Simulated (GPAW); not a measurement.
# LiCl with and without local fields

LiCl in the cubic space group Fm3̄m, with a = 5.130 Å. GPAW computed the response with PBE, in the random-phase approximation with local fields, on a mesh of 12 × 12 × 12 k-points, with Lorentzian lines of 0.30 eV full width, widened afterwards by a Gaussian of 0.42 eV to dampen the ripples of the k-mesh.

An outer field makes the electrons answer unevenly within the cell, and that unevenness acts back on them. Leaving it out gives the dashed curve.

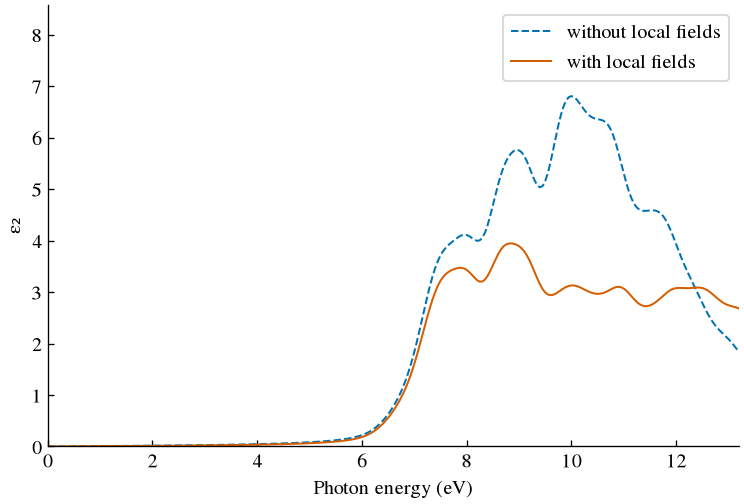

Local fields take the electrons' dielectric constant ε∞ from 3.22 to 2.73, a change of −15.2 %. Over the range shown they shrink the area under ε₂ by 31 %.

Weak waves in the curves can still stem from the k-mesh. No excitons are included, and in a crystal with so wide a gap they dominate the measured onset. The gap of PBE is as a rule too small: direct transitions that show just above it here may need more energy in the real crystal.

Measured cost of this study's runs, whether or not they are used above (GPAW, PBE, LiCl, 2 atoms, cutoff 500 eV), all on 1 thread of Arm Neoverse V1, shared host:

| run | k-mesh | local-field cutoff | wall time |
| --- | --- | --- | --- |
| SCF | 8×8×8 | – | 4 s |
| states at fixed density | 12×12×12 | – | 41 s |
| dielectric function | 12×12×12 | 50 eV | 5.3 s |

Each time is that of one step. Some steps read the files of earlier runs, which need not all be listed here.
